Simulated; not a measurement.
# Charge states of H_i in KBr

An H interstitial, placed at a bond centre next to Br (H_i) in KBr (Fm3̄m), in a supercell of 54 atoms. The energies are PBEsol results of an electronic-structure code. Formation energies are given with chemical potentials of the pure elements. The solid line is the lowest formation energy, dotted lines continue each charge state, and the slope is the charge.

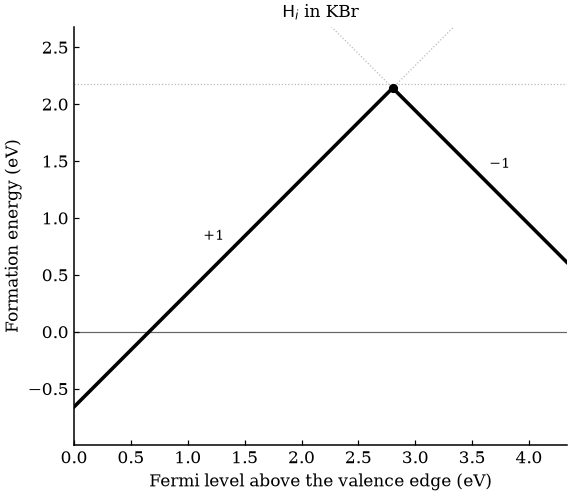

**Which charge state is the lowest with the Fermi level 1.7 eV above the valence edge, and what does the defect cost there?** +1, at 1.04 eV.

**Where is the level ε(+1/−1)?** 2.80 eV above the valence edge, which is 1.54 eV below the conduction edge.

Where a line runs below zero the crystal would take up the defect until the Fermi level has moved. Charge states from +1 to −1 were run. Only this site was run; in some charge states another one may be lower. The corrections for finite cell size reach 0.32 eV. PBEsol gives a gap of 4.34 eV, probably less than the measured one, and it can misplace deep levels by an eV or more. The chemical potential of H is that of the pure element; where a compound with the host's elements holds it more firmly, the true limit is lower, which raises all these energies alike and leaves the levels alone.

Unless a measurement is named, the values are calculated.

Measured cost of this study's runs, whether or not they are used above, all on 8 threads of Arm Neoverse V2, shared host:

| run | level | formula | atoms | charge | k-mesh | cutoff | runs | wall time |
| --- | --- | --- | --- | --- | --- | --- | --- | --- |
| relaxation of atoms | PBEsol | K27HBr27 | 55 | -1 | 1×1×1 | 420 eV | 1 | 2.4 min |
| relaxation of atoms | PBEsol, spin-polarised | K27HBr27 | 55 | 0 | 1×1×1 | 420 eV | 1 | 5.8 min |
| relaxation of atoms | PBEsol | K27HBr27 | 55 | +1 | 1×1×1 | 420 eV | 1 | 2 min |
| SCF and bands | PBEsol | KBr | 2 | 0 | 3×3×3 | 420 eV | 1 | 0.5 s |
| SCF, from a saved state | PBEsol | K27HBr27 | 55 | -1 | 2×2×2 | 420 eV | 1 | 71 s |
| SCF, from a saved state | PBEsol, spin-polarised | K27HBr27 | 55 | 0 | 2×2×2 | 420 eV | 2 | 2.3 to 2.4 min each |
| SCF and fields at the nuclei, from a saved state | PBEsol, spin-polarised | K27HBr27 | 55 | 0 | 2×2×2 | 420 eV | 1 | 2.3 min |
| SCF, from a saved state | PBEsol | K27HBr27 | 55 | +1 | 2×2×2 | 420 eV | 1 | 62 s |
| SCF and bands | PBEsol | KBr | 2 | 0 | 6×6×6 | 420 eV | 1 | 0.6 s |
| place-levels (post-processing) | PBEsol | K27HBr27 | 55 | 0 | – | – | 1 | 0.26 s |

Each time is that of one step. Some steps read the files of earlier runs, which need not all be listed here.
